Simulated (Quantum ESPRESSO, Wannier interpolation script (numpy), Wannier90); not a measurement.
# Strain and the Hall conductivities of Re, part 2 of 2

How sensitive is the Hall response of Re to the lattice?

Quantum ESPRESSO and Wannier90; PBE, plane waves, spinors with spin–orbit coupling; Wannier interpolation.

So far. Step 6 (Sums over the zone): On the meshes from coarse to fine the spin Hall component z:xy at 300 K reads -260, -248 and -254 (hbar/e) S/cm. The last step changes it by about 2 %, so at the Fermi energy the sum has settled for this model. Step 7 (The state with spin–orbit coupling, Quantum ESPRESSO): The run, held to time reversal, converged; its Fermi energy lies at 26.60 eV on this program's zero.

**9. Sums over the zone**

Level of this step: Wannier interpolation of PBE plane-wave DFT on spinors with spin-orbit coupling, PseudoDojo norm-conserving fully relativistic potentials; rigid bands, intrinsic parts (Wannier interpolation script (numpy)).

The same sums are made on Wannier90's model.

berry.in

```
seed = w
model = wannier90
reduce_mesh = true
fermi_energy = 26.59881
temperature = 300
threads = 4
electrons = 14
meshes = 24 24 12  54 54 27  78 78 39
outer_window = 16.02 71.77
frozen_window = 16.02 29.6
broadening = 0.05
```

Launch:

```console
python berry.py berry.in
```

The log of the run:

```text
Wannier interpolation of Berry-phase quantities

 bands 74, functions 36, k-points 108 (6 6 3), neighbours 8
 states in the outer window: 64 to 72; frozen: 14 to 20
 subspace: Omega_I = 32.3876 A^2 [...]; least singular value of the projections 4.08e-02; [...]; share on the trial orbitals 0.9766
 total spread 55.9456 A^2
   n      centre (A)                     spread (A^2)
   1    0.0000    1.5502    1.0840     2.1418
   2    0.0000    1.5502    1.0840     2.1418
   3    0.0000    1.5503    1.0840     2.3284
   4    0.0000    1.5503    1.0840     2.3284
   5    0.0000    1.6424    1.0840     2.3525
   6    0.0000    1.6424    1.0840     2.3525
[...]
sums are averaged over 48 operations of the point group (24 with time reversal)
 Fermi level of the model for 14 electrons at 300 K: 26.6262 eV (+27 meV from the typed one)
 model ready after 6 s

 anomalous Hall conductivity at the Fermi level (S/cm)
   mesh            T = 0: yz          zx          xy    |  T: yz          zx          xy       seconds   points summed
   24   24   12          0.0         0.0         0.0  |         0.0         0.0         0.0       5.4      6912
   54   54   27          0.0         0.0         0.0  |         0.0         0.0         0.0       5.0      6480
   78   78   39          0.0         0.0         0.0  |         0.0         0.0         0.0      12.2     15876
 mesh 24 24 12: spin Hall z:xy x:yz y:zx    -289.7    -425.8    -475.7; orbital    5168.6    6591.2    5699.1; Nernst   0.000   0.000   0.000
 mesh 54 54 27: spin Hall z:xy x:yz y:zx    -323.7    -443.3    -493.1; orbital    5151.8    6439.2    5681.8; Nernst   0.000   0.000   0.000
 mesh 78 78 39: spin Hall z:xy x:yz y:zx    -328.1    -436.7    -485.3; orbital    5148.0    6474.1    5683.2; Nernst   0.000   0.000   0.000
 largest part removed by the averaging on the shifted mesh 24 24 12 (noise of model and mesh): ahc 0, shc 52, ohc 28

 at the Fermi level, T = 300 K: states below 13.999, density of states 1.280 /eV a cell
[...]
plasma energies xx yy zz (eV):    6.755    6.755    7.545
[...]
spin Hall conductivity ((hbar/e) S/cm); rows current, columns field
   x         0.0        0.0        0.0
             0.0        0.0     -436.7
             0.0      485.3        0.0
   y         0.0        0.0      436.7
             0.0        0.0        0.0
          -485.3        0.0        0.0
   z         0.0     -328.1        0.0
           328.1        0.0        0.0
             0.0        0.0        0.0
 orbital (atom-centred) Hall conductivity ((hbar/e) S/cm); rows current, columns field
   x         0.0        0.0        0.0
             0.0        0.0     6474.1
             0.0    -5683.2        0.0
   y         0.0        0.0    -6474.1
             0.0        0.0        0.0
          5683.2        0.0        0.0
   z         0.0     5148.0        0.0
         -5148.0        0.0        0.0
             0.0        0.0        0.0
[...]
done after 29 s
```

It took 29 s on 4 threads of Intel Xeon Platinum 8488C (Sapphire Rapids), shared host; peak memory 0.49 GiB; 1.7 min of CPU time.

Counting electrons on the dense mesh moves the Fermi energy by +27 meV from the typed one; the mesh and smearing of the self-consistent run and the miss of the model all enter. All sums of the script use the moved value.

The model follows the run's bands within 1.5 eV of the Fermi energy to 36 meV r.m.s. and 248 meV at worst, inside the 50 and 400 meV that were set as limits.

On the meshes from coarse to fine the spin Hall component z:xy at 300 K reads -290, -324 and -328 (hbar/e) S/cm. The last step changes it by about 1 %.

**10. The other members**

The remaining members follow the same steps, on meshes that follow the cell. Their meshes and the values on the three meshes of the zone sum are listed; a run whose values don't stand shows the reason.

| run | SCF mesh | Wannier mesh | finest sum | spin Hall value on the three meshes |
| --- | --- | --- | --- | --- |
| volume strain -0.060 | 9×9×5 | 6×6×3 | 78×78×39 | -284, -303, -313 |
| volume strain -0.040 | 9×9×5 | 6×6×3 | 78×78×39 | -270, -274, -288 |
| volume strain -0.020 | 9×9×5 | 6×6×3 | 78×78×39 | -265, -258, -271 |
| volume strain +0.020 | 9×9×5 | 6×6×3 | 78×78×39 | the model could not be checked on a path |
| volume strain +0.040 | 9×9×5 | 6×6×3 | 78×78×39 | the model could not be checked on a path |
| volume strain +0.060 | 9×9×5 | 6×6×3 | 78×78×39 | -215, -206, -202 |
| volume strain +0.080 | 9×9×5 | 6×6×3 | 72×72×36 | -204, -196, -196 |

**11. Side by side**

| run | spin Hall conductivity ((hbar/e) S/cm) | miss along the path near the Fermi energy, r.m.s. (eV) |
| --- | --- | --- |
| unstrained | -254 | 0.0217 |
| volume strain -0.080 | -328 | 0.0356 |
| volume strain -0.060 | -313 | 0.0339 |
| volume strain -0.040 | -288 | 0.0293 |
| volume strain -0.020 | -271 | 0.0261 |
| volume strain +0.060 | -202 | 0.0198 |
| volume strain +0.080 | -196 | 0.0186 |

The runs together, line y:zx. Spin Hall conductivity, y:zx against shift of the Fermi energy, zero at the neutral filling; values in (hbar/e) S/cm:

| shift of the Fermi energy (eV) | unstrained | volume strain -0.080 | volume strain -0.060 | volume strain -0.040 | volume strain -0.020 | volume strain +0.060 |
| --- | --- | --- | --- | --- | --- | --- |
| -1.50 | -1808 | -1643 | -1738 | -1781 | -1804 | -1737 |
| -1.25 | -1500 | -1026 | -1231 | -1371 | -1464 | -1634 |
| -1.00 | -803 | -815 | -741 | -691 | -722 | -1092 |
| -0.75 | -1184 | -1038 | -1078 | -1097 | -1140 | -1265 |
| -0.50 | -893 | -893 | -904 | -901 | -902 | -885 |
| -0.25 | -717 | -632 | -648 | -663 | -685 | -774 |
| 0.00 | -519 | -485 | -493 | -501 | -505 | -529 |
| 0.25 | -321 | -324 | -328 | -329 | -320 | -320 |
| 0.50 | -298 | -256 | -272 | -280 | -292 | -302 |
| 0.75 | -281 | -270 | -277 | -280 | -282 | -272 |
| 1.00 | -240 | -260 | -258 | -253 | -251 | -230 |
| 1.25 | -216 | -232 | -225 | -224 | -222 | -179 |
| 1.50 | -138 | -208 | -205 | -202 | -178 | -57.3 |

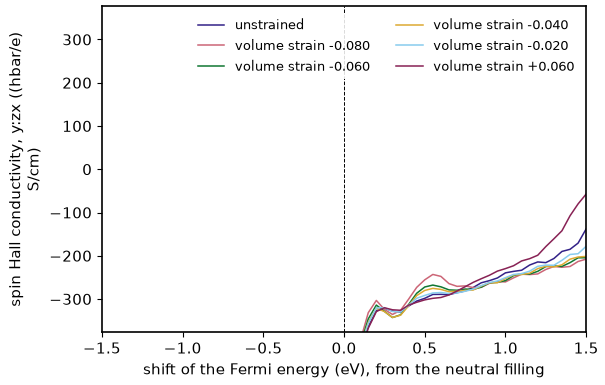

Spin Hall conductivity, y:zx, plotted against shift of the Fermi energy.

The three components z:xy, x:yz and y:zx, in (ħ/e) S/cm:

| run | z:xy | x:yz | y:zx |
| --- | --- | --- | --- |
| unstrained | -254 | -513 | -519 |
| volume strain -0.080 | -328 | -437 | -485 |
| volume strain -0.060 | -313 | -454 | -493 |
| volume strain -0.040 | -288 | -477 | -501 |
| volume strain -0.020 | -271 | -491 | -505 |
| volume strain +0.060 | -202 | -556 | -529 |
| volume strain +0.080 | -196 | -588 | -531 |

**12. A fit, tried on a run left out**

If no state crosses the Fermi energy abruptly, the value should move smoothly with the strain ε, and a parabola σ = c0 + c1 ε + c2 ε² should hold the slope and its change. Runs flagged as in doubt, or whose last mesh step exceeds 10 %, are not used. The run “unstrained” is left out of the fit.

| ε | computed ((hbar/e) S/cm) | fit | residual |
| --- | --- | --- | --- |
| -0.080 | -328 | -331 | 3 |
| -0.060 | -313 | -309 | -4 |
| -0.040 | -288 | -289 | 1 |
| -0.020 | -271 | -270 | -1 |
| 0.060 | -202 | -206 | 4 |
| 0.080 | -196 | -193 | -3 |

Least squares gives c0 = -252.2, c1 = 859.9 and c2 = -1496 (hbar/e) S/cm, with an r.m.s. residual of 2.8. At ε = 0.000 the fit gives (-252.2) + (859.9) × (0.000) + (-1496) × (0.000)² = -252, and the run left out has -254.

**13. Summary of results**

* spin Hall conductivity z:xy, unstrained: -254 (hbar/e) S/cm
* spin Hall conductivity z:xy, volume strain -0.080: -328 (hbar/e) S/cm
* spin Hall conductivity z:xy, volume strain -0.060: -313 (hbar/e) S/cm
* spin Hall conductivity z:xy, volume strain -0.040: -288 (hbar/e) S/cm
* spin Hall conductivity z:xy, volume strain -0.020: -271 (hbar/e) S/cm
* spin Hall conductivity z:xy, volume strain +0.060: -202 (hbar/e) S/cm
* spin Hall conductivity z:xy, volume strain +0.080: -196 (hbar/e) S/cm

What this shows: The component that moves most, x:yz, spans -588 to -437 (ħ/e) S/cm over the 7 runs whose values stand, and z:xy spans -328 to -196. Atoms moved with the cell and were not relaxed. The fit misses the run left out by 2 (hbar/e) S/cm, against a spread of 132 over the series. All runs share the errors of the recipe, which such a test can't show. Only the intrinsic part is computed; wherever there are carriers, scattering adds side-jump and skew parts of either sign.

[Logs and program files are shortened in this print: banners, set-up blocks, solver, clock and traceback lines can be left out without a mark of their own.]

[Logs are printed without paths, hosts, clocks, repeated set-up lines and the standing remarks that a program may print on its own settings, such as how far it seeks lower states.]

[Hosts, paths, dates, database ids (printed as entryN), source tags and the programs' standing remarks are cut or masked in the printed files.]

[Where a cell is said to come from a database of computed structures, the database is the Materials Project.]

[Lattice constants of own cells that a recipe calls measured were typed without a cited source.]

[This study's Quantum ESPRESSO runs used version 7.5.]
